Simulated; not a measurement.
# MgO (Fm-3m): Ga_Mg, q = +1, part 2 of 2

One charge state (+1) of a substitutional impurity in MgO (Fm-3m), run in a cell of 54 host atoms with 1 Mg taken out and 1 Ga put in.

Plane-wave PAW DFT, r2SCAN; relaxation and single points of a defect supercell at fixed charge in a uniform background.

So far: The structure; Relaxation, r2SCAN.

## Step 3: Single point on the relaxed structure

Level of this step: plane-wave PAW DFT, r2SCAN; single point of a charged defect supercell on the structure relaxed with r2SCAN; PAW set soft_1.

Defect states can disperse in a cell of this size, so the energy is taken again at a 2×2×2 shifted mesh, on the relaxed structure. This run also reports how far each state near the gap is spread.

The sampling is now a 2×2×2 shifted mesh.

Input file qp1.point/input.yaml:

```yaml
crystal:
  checkpoint: "../qp1.relax.run"
  host: checkpoint
total_charge: 1
basis:
  ecutwfc: 500
  xc_grid: 2
hamiltonian:
  xc: r2scan
  pseudopotentials: { kind: paw, paw: { folder: soft_1 } }
kpoints:
  mp_grid: { grid: [2, 2, 2], shift: [0.5, 0.5, 0.5] }
scf:
  occupations: { method: fermi_dirac, width: 0.01 }
  max_iter: 100
output:
  forces: true
  eigenvalues: true
  charged_corrections:
    epsilon: 3.24
    static_epsilon: 10.37
    defect_position: [0.666667, 0.666667, 0.333333]
  eigenstates: { localisation: true }
  populations: true
  band_densities: [{ bands: [v1, v1] }, { bands: [c1, c1] }]
  write_density: true
  write_potential: true
  volumetric_format: npy
checkpoint:
  read: "../qp1.relax.run"
  write: "../qp1.point.run"
  compress: false
  write_wavefunctions: false
  write_every: 100000
```

Launch:

```sh
> dft run input.yaml --threads 4 --pin off --max-ram 7536MiB --backend cpu --events-out ev --progress --plain --runs-dir out
```

Numbers of over 12 decimals in the logs are rounded to 6 here.

Output:

```text
[...]
crystal.checkpoint: the structure is that of <dir>, a `relax` run, at its step 5: its result, under r2scan at a charge of 1 e; 54 atoms read, 0 with a starting moment; crystal.structure_sha256 for this input is
[...]
Crystal: 54 atoms, lattice volume = 502.776 Å³
Basis set: ecut = 500 eV, 12675 PW (Γ), exchange–correlation on 144×144×144 points (8 copies of the dense FFT grid, shifted against one another)
Bands: 271, of which v1, the nominal top of the filled ones, is band 217 counted from 1 (216 counted from 0)
Symmetry: 1 space group operations
[...]
k-points: 4 of 8 (time reversal used)
[...]
SCF iter   7: F=-69326.594917 eV  HF=-69326.594917 eV  |F-HF|=3.89e-9  |Δ(HF+E_count)|=   1.91e-8  Δρ=1.94e-6  dr2=1.10e-8  dr2_τ=1.41e-9  ethr=2.30e-11  ⟨swp⟩=11.0  Hψ=6783  notcnv=0
SCF 1 converged in 7 iterations: F = -69326.594917 eV  dr2 = 1.10e-8
[...]
SCF converged after 7 iterations
Free energy (F): -69326.594917 eV
[...]
Internal energy: -69326.594917 eV  (E = F + TS)
E sigma→0 (E₀):  -69326.594917 eV
Fermi energy:    10.576097 eV
[...]
--- Forces (eV/Å), atoms counted from 1 ---
  atom   1  Mg     0.00183435     0.00167679    -0.00612830
  atom   2  O     -0.00075304     0.00105900     0.00090931
  [... 25 atoms left out ...]
  atom  28  O      0.00704319     0.00857134    -0.02169979
  [... 3 atoms left out ...]
  atom  32  O      0.00544472    -0.02051848     0.00953735
  [... 1 atom left out ...]
  atom  34  O      0.02090660    -0.00839370    -0.00686240
  atom  35  Mg    -0.00188863    -0.00033292     0.00258875
  [... 8 atoms left out ...]
  atom  44  O     -0.02637439     0.00690184     0.00899143
  [... 1 atom left out ...]
  atom  46  O     -0.00883842     0.02198920    -0.00609048
  atom  47  Mg    -0.00026607    -0.00137644     0.00212969
  [... 2 atoms left out ...]
  atom  50  O     -0.00905421    -0.00729986     0.02882264
  atom  51  Ga     0.00469896    -0.00273895    -0.00543127
  [... 1 atom left out ...]
  atom  53  Mg     0.00096934     0.00106679    -0.00334786
  [... 1 atom left out ...]
  max |Σ_I F_I| component: 2.86e-2 eV/Å
--- Charged-cell corrections in eV (Makov–Payne, q = +1.000 e, ε = 3.240 of the electrons, 10.370 with the ions) ---
[...]
E_corr1          = +0.807157  (monopole, q²α_M/2εL)
  F Makov-Payne    = n/a  (the rows are of the electrons' constant alone; dft place-levels tells what screens the charge)
[...]
--- Band table (eV) ---
[...]
[... further k-points left out ...]
--- Löwdin populations: 54 sites ---
  site symbol       q [e]
     0     Mg      8.4329
     1      O      7.4175
  [... 25 atoms left out ...]
    27      O      7.2330
  [... 3 atoms left out ...]
    31      O      7.2331
  [... 1 atom left out ...]
    33      O      7.2331
    34     Mg      8.4192
  [... 8 atoms left out ...]
    43      O      7.2328
  [... 1 atom left out ...]
    45      O      7.2330
    46     Mg      8.4192
  [... 2 atoms left out ...]
    49      O      7.2327
    50     Ga     12.1918
  [... 1 atom left out ...]
    52     Mg      8.4192
  [... 1 atom left out ...]
  spilling = 0.008137 (of n_electrons = 434.000000)
--- Band densities, each state counted as filled ---
  window                                       electrons  max residual (eV)  cut levels
  bands: [v1, v1]                               2.000000             3.1e-9           1
  bands: [c1, c1]                               2.000000             1.4e-4           0
```

Wall time 1.8 min (4 threads of Arm Neoverse N1, shared host); peak memory 3.4 GiB.

In the SCF lines HF is the Harris–Foulkes energy and dr2 the Hartree energy of the density residual, in eV; the loop may stop once dr2 is under the threshold and the program's other checks hold. Hψ counts applications of the Hamiltonian.

Under r2SCAN at a 2×2×2 shifted mesh the largest force component on this structure is 0.03 eV/Å.

States next to the filling edge at the first k-point, on the run's own zero (eigenstates.tsv). The participation number counts the atoms that a state is spread over, of 54; bands count from 0.

| spin | band | energy (eV) | occupation | participation | largest share on | share |
| --- | --- | --- | --- | --- | --- | --- |
| both | 211 | 7.289 | 2.00 | 21.1 | O8 | 0.06 |
| both | 212 | 7.342 | 2.00 | 26.1 | O6 | 0.06 |
| both | 213 | 7.452 | 2.00 | 26.9 | O12 | 0.06 |
| both | 214 | 7.452 | 2.00 | 26.8 | O2 | 0.06 |
| both | 215 | 7.735 | 2.00 | 27.7 | O6 | 0.05 |
| both | 216 | 7.735 | 2.00 | 27.7 | O48 | 0.05 |
| both | 217 | 13.411 | 0.00 | 25.7 | Ga51 | 0.14 |
| both | 218 | 15.118 | 0.00 | 18.6 | Ga51 | 0.19 |
| both | 219 | 15.943 | 0.00 | 43.4 | Ga51 | 0.06 |
| both | 220 | 16.381 | 0.00 | 39.9 | Ga51 | 0.05 |
| both | 221 | 16.381 | 0.00 | 39.9 | Ga51 | 0.06 |

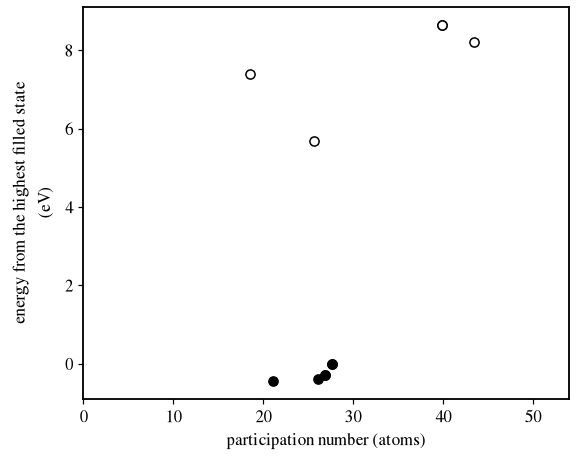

States next to the filling edge at the first k-point: energy against spread. Filled marks are occupied, open marks empty.

Under r2SCAN at the first k-point of a 2×2×2 shifted mesh, the highest filled state is spread over 28 of 54 atoms, and the lowest empty one, 5.68 eV above it, is spread over 26 of 54 atoms.

Löwdin populations of the atoms near the centre, and their excess over far atoms of the same element, which can also hold differences between inequivalent host sites (the log counts sites from 0):

| atom | distance from the centre (Å) | electrons | excess |
| --- | --- | --- | --- |
| Ga51 | 0.01 | 12.192 | - |
| O34 | 2.03 | 7.233 | -0.185 |
| O28 | 2.03 | 7.233 | -0.185 |
| O46 | 2.03 | 7.233 | -0.185 |
| O32 | 2.03 | 7.233 | -0.185 |
| O50 | 2.04 | 7.233 | -0.186 |
| O44 | 2.04 | 7.233 | -0.185 |
| Mg35 | 2.99 | 8.419 | -0.014 |

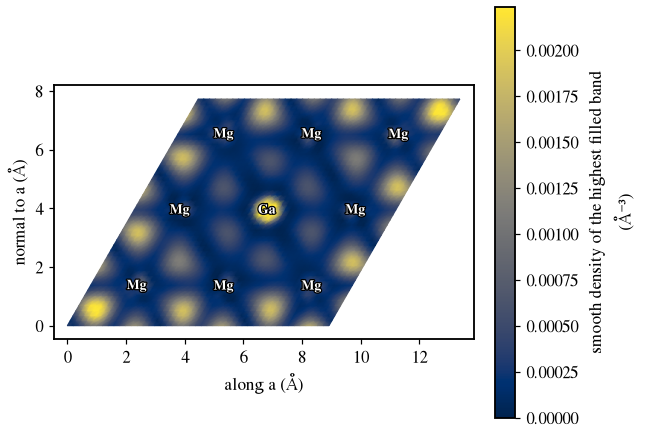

Smooth density of the highest filled band in the ac plane at fractional y = 0.667, through the centre, with atoms of Mg and Ga within 0.45 Å of it.

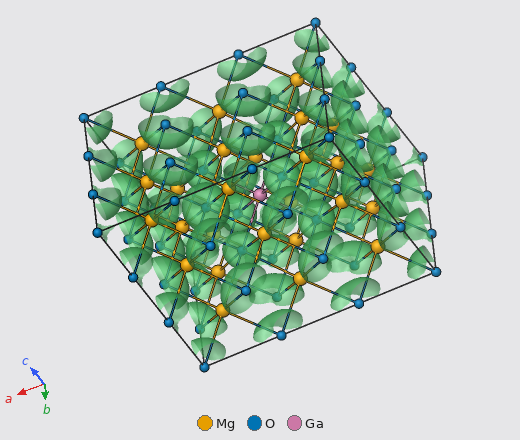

Surface of smooth density of the highest filled band = 0.0099 Å⁻³, which holds about 70 % of the integral of its size. Bonds to atoms that aren't drawn are left out.

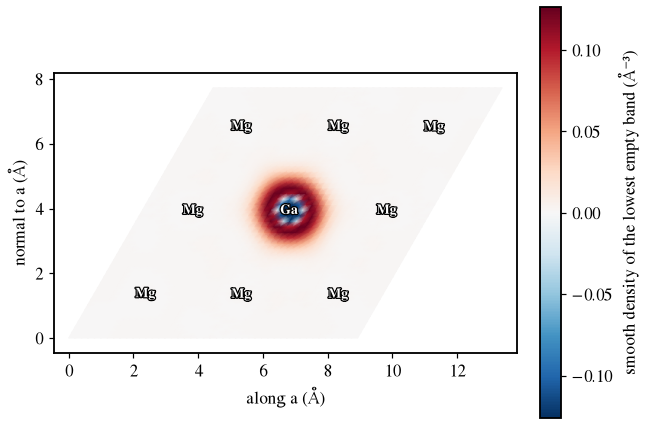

Smooth density of the lowest empty band in the ac plane at fractional y = 0.667, through the centre, with atoms of Mg and Ga within 0.45 Å of it.

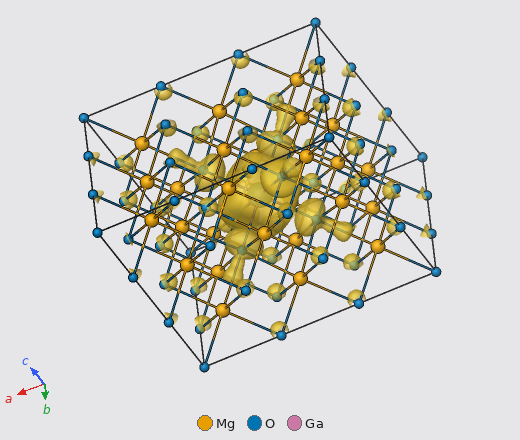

Surfaces of smooth density of the lowest empty band = ±0.017 Å⁻³, which hold about 50 % of the integral of its size. The two colours are the two signs. Bonds to atoms that aren't drawn are left out.

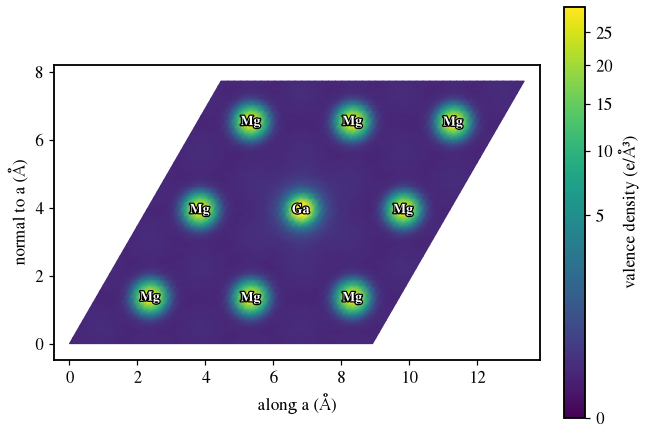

Valence density in the ac plane at fractional y = 0.667, through the centre, with atoms of Mg and Ga within 0.45 Å of it. It is the smooth field of the valence electrons, not physical close to the nuclei. The colour scale is stretched toward low values.

From the caveats of place-levels on the r2SCAN run of this state at a 2×2×2 shifted mesh, each cut to its opening words:

- charge +1: it parts from the run at its places by a charge that spreads by about 1.7 Å along one vector (1.3 Å or more is wide), by its potential at epsilon 3.24, taken [...]
- charge +1: its alignment with the host at atomic sites is doubtful: the cell is too small to show whether the defect's potential has decayed: take a larger one

## Step 4: Outcome

| Quantity | Value |
| --- | --- |
| charge | +1 |
| total moment | none, the run has no spin polarisation |
| energy gained in the first finished relaxation of this state as set up | 1.46 eV, from the randomly displaced start |
| largest displacement from the ideal sites | 0.07 Å |
| neighbours of Ga51 | O 2.03, O 2.03, O 2.03, O 2.03, O 2.03, O 2.03 Å |
| move of Ga51 off its site | 0.00 Å |
| highest filled state at the first k-point | spread over 28 of 54 atoms |
| lowest empty state at the first k-point | 5.68 eV above it, spread over 26 of 54 atoms |

At charge +1 the cell relaxes by 1.46 eV from its start (a figure that depends in part on that start) in its first finished relaxation; after the last one (r2SCAN) atoms stand up to 0.07 Å from the ideal sites; at the first k-point the highest filled state is spread over 28 of 54 atoms and the lowest empty one lies 5.68 eV above it. place-levels (r2SCAN) holds charge +1 at 0 μB, and puts (+1/0) at 5.11 eV (no change of the lowest state) above the valence top, with a gap of 5.68 eV. The energy fell by 1.460 eV from the randomly displaced start; against the sites as typed, O50 ends farthest off, by 0.07 Å, once the mean shift is taken out. Against a neutral run at the same places, place-levels reads the difference in charge as wide (1.70 Å where it is widest against the cell, wide from 1.26 Å); the carrier so read can be that of either run. Limits: the images are only 8.9 Å apart; r2SCAN makes the gap too small and tends to spread out bound carriers.

[Logs are printed without paths, hosts, clocks, repeated set-up lines and the standing remarks that a program may print on its own settings, such as how far it seeks lower states.]

[Hosts, paths, dates, database ids (printed as entryN), source tags and the programs' standing remarks are cut or masked in the printed files.]

[A defect's name tells the site on which it was built; relaxed atoms can leave that site.]

[For some hosts the program warned that the k-mesh of the response run may be too coarse for force constants and the static dielectric constant; such warnings are not shown here.]
